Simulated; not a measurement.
# (BeSe)2 ring (Be₂Se₂): one molecule under many settings

Aim: run (BeSe)2 ring (Be₂Se₂) under a spread of inputs, and see what each costs and gives.

Computed with an electronic-structure code, Gaussian basis. Level: the settings change from run to run.

## (1) The molecule

An earlier PBE0-D4 in a triple-zeta def2 set relaxation fixed the geometry.

4 atoms, charge 0, spin multiplicity 1.

Atoms are counted from 1 here; the program's logs count them from 0.

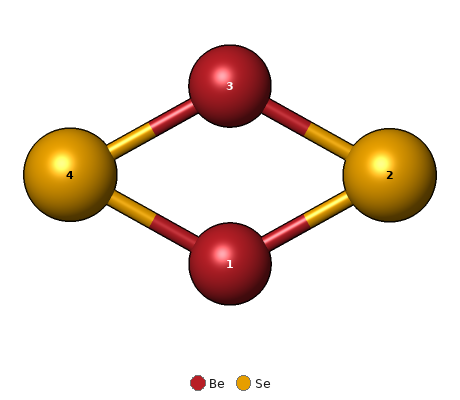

The geometry (beryllium red, selenium amber); atoms are numbered from 1 in the order of the file.

## (2) PBE-QIDH/cc-pVDZ

Options: charge +1, multiplicity 2, atoms shaken by 0.15 Å.

in.yaml

```yaml
crystal:
  periodic: [false, false, false]
  atoms:
    - {symbol: Be, position_ang: [-0.428829, -0.381885, 0.634769]}
    - {symbol: Se, position_ang: [0.923061, 1.130195, 1.249423]}
    - {symbol: Be, position_ang: [0.521580, 0.079020, -0.538777]}
    - {symbol: Se, position_ang: [-0.939325, -0.999970, -1.281710]}
basis:
  gaussian: {orbitals: cc-pVDZ}
total_charge: 1
magnetization: {spin_polarized: true, initial_magnetization: 1}
hamiltonian: {xc: {name: PBE-QIDH}}
scf: {omitted_lower_state_checks: [starts]}
```

The run is started by

```sh
> dft run in.yaml --threads 4 --pin off --events-out ev --progress --plain --max-ram 3916MiB
```

Output:

```text
Functional definition: PBE-QIDH
  name "PBE-QIDH"
  cite "Brémond, Sancho-García, Pérez-Jiménez & Adamo, J. Chem. Phys. 141, 031101 (2014) doi:10.1063/1.4890314"
  cite "Perdew, Burke & Ernzerhof, Phys. Rev. Lett. 77, 3865 (1996) doi:10.1103/PhysRevLett.77.3865"
  parameter a = 3^(-1/3)
  parameter c = 1/3
  exchange = (1 - a)*pbe_x + a*exact_x
  correlation = (1 - c)*pbe_c + c*(mp2_os + mp2_ss)
these checks for a lower state are left out or cut short: starts
912 factors; integrals over basis functions are off by at most 3.9e-4 eV
mean field evaluation 1: about -131451.6913 eV, gradient 1.1e1 eV
mean field evaluation 2: about -131451.7415 eV, gradient 1.1e1 eV
mean field evaluation 4: about -131452.9502 eV, gradient 2.1e0 eV
mean field evaluation 8: about -131453.0307 eV, gradient 1.4e-1 eV
mean field evaluation 16: about -131453.0318 eV, gradient 4.0e-3 eV
mean field -131453.03184678 eV, -4830.8098183041 hartree, gradient 2.9e-6 eV, S^2 0.852938; 0 other end points of the search recorded, 0 dependent functions left out
18 core orbitals not correlated: weight in the atoms' cores, before any rotation towards them, 1.000 or more for the frozen orbitals, at most 0.000 for the correlated occupied ones
reference -131453.03185744 eV, -4830.8098186958 hartree; 20, 19 occupied and 44, 45 virtual orbitals, 912 factors
second order -9.73688966 eV of doubles, -0.00000000 eV of singles
Total energy: -131456.27748733 eV, -4830.9290933942 hartree
Checks for a lower state left out: starts
```

Wall time 2.7 s (4 threads of Arm Neoverse V1, shared host).

⟨S²⟩ 0.853. The spin excess of 0.10 shows a contaminated determinant.

## (3) r2SCAN0/cc-pVDZ

This run has charge -1, multiplicity 2, atoms shaken by 0.08 Å, D3(BJ) with three-body dispersion, the search for lower states set to light.

in.yaml

```yaml
crystal:
  periodic: [false, false, false]
  atoms:
    - {symbol: Be, position_ang: [-0.704924, -0.369460, 0.717086]}
    - {symbol: Se, position_ang: [0.868725, 0.870553, 1.355536]}
    - {symbol: Be, position_ang: [0.587235, 0.267119, -0.625527]}
    - {symbol: Se, position_ang: [-1.003985, -0.848251, -1.137967]}
basis:
  gaussian: {orbitals: cc-pVDZ}
total_charge: -1
magnetization: {spin_polarized: true, initial_magnetization: 1}
hamiltonian: {xc: {name: r2SCAN0}, dispersion: d3bjatm}
scf: {lower_state_search: light}
```

Same command.

Output:

```text
Functional definition: r2SCAN0
  name "r2SCAN0"
  cite "Bursch, Neugebauer, Ehlert & Grimme, J. Chem. Phys. 156, 134105 (2022) doi:10.1063/5.0086040"
  cite "Furness, Kaplan, Ning, Perdew & Sun, J. Phys. Chem. Lett. 11, 8208 (2020) doi:10.1021/acs.jpclett.0c02405"
  cite "Furness, Kaplan, Ning, Perdew & Sun, J. Phys. Chem. Lett. 11, 9248 (2020) doi:10.1021/acs.jpclett.0c03077"
  parent r2scan
  parameter a = 0.25
  parameter k0 = 0.174
  parameter k1 = 0.065
  parameter a1 = 4.9479
  exchange = (1 - a)*r2scan_x(k0 = k0, k1 = k1, a1 = a1) + a*exact_x
  correlation = r2scan_c
912 factors; integrals over basis functions are off by at most 4.6e-4 eV
mean field evaluation 1: about -131503.3119 eV, gradient 4.6e0 eV
mean field evaluation 2: about -131503.5777 eV, gradient 2.0e0 eV
mean field evaluation 4: about -131503.6258 eV, gradient 3.0e-1 eV
mean field evaluation 8: about -131503.6496 eV, gradient 1.2e-1 eV
mean field evaluation 16: about -131503.6498 eV, gradient 1.9e-4 eV
mean field -131503.64975456 eV, -4832.6699921049 hartree, gradient 5.6e-5 eV, S^2 0.781361; 0 other end points of the search recorded, 0 dependent functions left out
reference -131503.64976435 eV, -4832.6699924645 hartree; 39, 38 occupied and 43, 44 virtual orbitals, 912 factors
Total energy: -131503.69829308 eV, -4832.6717758625 hartree
```

Wall time 4.1 s (4 threads of Arm Neoverse V1, shared host).

⟨S²⟩ 0.781.

## (4) B97/aug-cc-pVDZ

Set apart from the defaults: coordinates scaled by 0.92, density fitting with def2-universal-jkfit, the search for lower states set to off.

in.yaml

```yaml
crystal:
  periodic: [false, false, false]
  atoms:
    - {symbol: Be, position_ang: [-0.587843, -0.376311, 0.603754]}
    - {symbol: Se, position_ang: [0.810497, 0.727052, 1.242139]}
    - {symbol: Be, position_ang: [0.587849, 0.376301, -0.603759]}
    - {symbol: Se, position_ang: [-0.810503, -0.727052, -1.242143]}
basis:
  gaussian: {orbitals: aug-cc-pVDZ, fitting: {mean_field: def2-universal-jkfit}}
hamiltonian: {xc: {name: B97}}
scf: {lower_state_search: off}
output: {forces: true}
```

The command is unchanged.

Output:

```text
Functional definition: B97
  name "B97"
  cite "Becke, J. Chem. Phys. 107, 8554 (1997) doi:10.1063/1.475007"
  parameter cx = 0.1943
  parameter cx0 = 0.8094
  parameter cx1 = 0.5073
  parameter cx2 = 0.7481
  parameter css0 = 0.1737
  parameter css1 = 2.3487
  parameter css2 = -2.4868
  parameter cos0 = 0.9454
  parameter cos1 = 0.7471
  parameter cos2 = -4.5961
  exchange = spin_sum(e_x_unif_s*poly(b97_u_x, cx0, cx1, cx2)) + cx*exact_x
  correlation = spin_sum(e_c_pw_same_spin*poly(b97_u_same, css0, css1, css2))
      + integral(e_c_pw_opposite_spin*poly(b97_u_opposite, cos0, cos1, cos2))
these checks for a lower state are left out or cut short: stability, starts, cluster_reference, orbital_swaps, neighbouring_geometries, increment
634 factors; integrals over basis functions are off by at most 3.0e-1 eV
mean field evaluation 1: about -131495.0460 eV, gradient 2.1e1 eV
mean field evaluation 2: about -131495.5285 eV, gradient 1.9e1 eV
mean field evaluation 4: about -131496.6463 eV, gradient 1.4e0 eV
mean field evaluation 8: about -131496.6541 eV, gradient 6.8e-4 eV
mean field -131496.65405340 eV, -4832.4129048292 hartree, gradient 1.3e-6 eV, S^2 0.000000; 0 other end points of the search recorded, 0 dependent functions left out
the calculation of the forces begins
reference -131496.65408503 eV, -4832.4129059914 hartree; 38, 38 occupied and 80, 80 virtual orbitals, 634 factors
Total energy: -131496.65408503 eV, -4832.4129059914 hartree
Atom 0 at    -0.587843    -0.376311     0.603754 Å, force    -2.130926    -1.363890     2.190726 eV/Å
Atom 1 at     0.810497     0.727052     1.242139 Å, force     2.493446     2.236883     3.822901 eV/Å
Atom 2 at     0.587849     0.376301    -0.603759 Å, force     2.130930     1.363885    -2.190725 eV/Å
Atom 3 at    -0.810503    -0.727052    -1.242143 Å, force    -2.493450    -2.236878    -3.822902 eV/Å
Dipole moment:     0.000002    -0.000003     0.000000 e Å
Checks for a lower state left out: stability, starts, cluster_reference, orbital_swaps, neighbouring_geometries, increment
```

It took 2 s on 4 threads of Arm Neoverse V1, shared host.

Largest force 5.083 eV/Å, dipole 0.00 D.

## (5) The runs in one table

| level | charge | multiplicity | geometry | functions | energy (eV) | time |
| --- | --- | --- | --- | --- | --- | --- |
| PBE-QIDH/cc-pVDZ | 1 | 2 | shaken | 82 | -131456.277 | 2.7 s |
| r2SCAN0/cc-pVDZ | -1 | 2 | shaken | 82 | -131503.698 | 4.1 s |
| B97/aug-cc-pVDZ | 0 | 1 | scaled | 118 | -131496.654 | 2 s |

## (6) Outcome

```
quantity                   value
    runs                       3
quickest    B97/aug-cc-pVDZ, 2 s
 slowest  r2SCAN0/cc-pVDZ, 4.1 s
```

**Reading.** The runs differ in state or geometry as well as level, so their energies can't be set against each other. Run time spans a factor of 2, from B97/aug-cc-pVDZ to r2SCAN0/cc-pVDZ. The jobs differ in tasks and options as well as level.
